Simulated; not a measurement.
# Valence spectra of TlClO₃ from ultraviolet to X-rays

TlClO₃, trigonal, space group R3m (No. 160), with a = 6.116 Å and c = 8.726 Å. Computed with LDA (a plane-wave cutoff of 420 eV and 6 × 6 × 6 k-points); the density of states was taken on 10 × 10 × 10 k-points. Each shell's density of states is weighted with its atomic cross section and its angular factor (linearly polarised light, analyser at 10°) and broadened (Gaussian of 0.45 eV, Lorentzian of 0.2 eV growing by 0.05 eV per eV of depth).

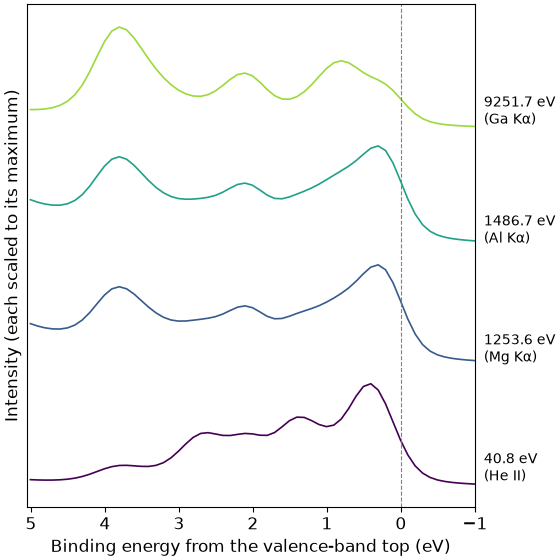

Shares of the plotted intensity:

| photon energy | O 2p (%) | Tl 6s (%) | Tl 5d (%) | Cl 3s (%) |
| --- | --- | --- | --- | --- |
| 40.8 eV (He II) | 96 | 0 | 3 | 0 |
| 1253.6 eV (Mg Kα) | 22 | 32 | 21 | 9 |
| 1486.7 eV (Al Kα) | 17 | 35 | 23 | 9 |
| 9251.7 eV (Ga Kα) | 1 | 74 | 13 | 5 |

The strongest peak in the plot lies at 0.4 eV for 40.8 eV photons and at 3.8 eV for 9251.7 eV photons. Tl 6s gives 0 % of the plotted intensity at 40.8 eV and 74 % at 9251.7 eV. Other strong lines lie outside the plot: a mix of O 2p and O 2s at 6.4 eV, Tl 5d at 8.8 eV and Cl 3s at 23.8 eV (with 1253.6 and 1486.7 eV photons). Measured levels of such inner shells lie deeper. Spin–orbit coupling, left out here, splits the Tl 5d line. With the lifetime broadening chosen here, their tails reach into the plot and count in the shares.

Measured spectra hold satellites and a background too, and their peaks are shifted by self-energy effects. Spin–orbit coupling is left out. It splits the 6p states of Tl by over 1 eV, so the real states there look different. The Tl 5d level splits in two as well. The run says nothing on whether this crystal structure is the stable one.

Cost of the run (SCF, bands and DOS, LDA, TlClO3, 5 atoms, k-mesh 6×6×6, cutoff 420 eV, dense mesh 10×10×10): 52 s of wall time on 2 threads of Arm Neoverse N1, shared host.
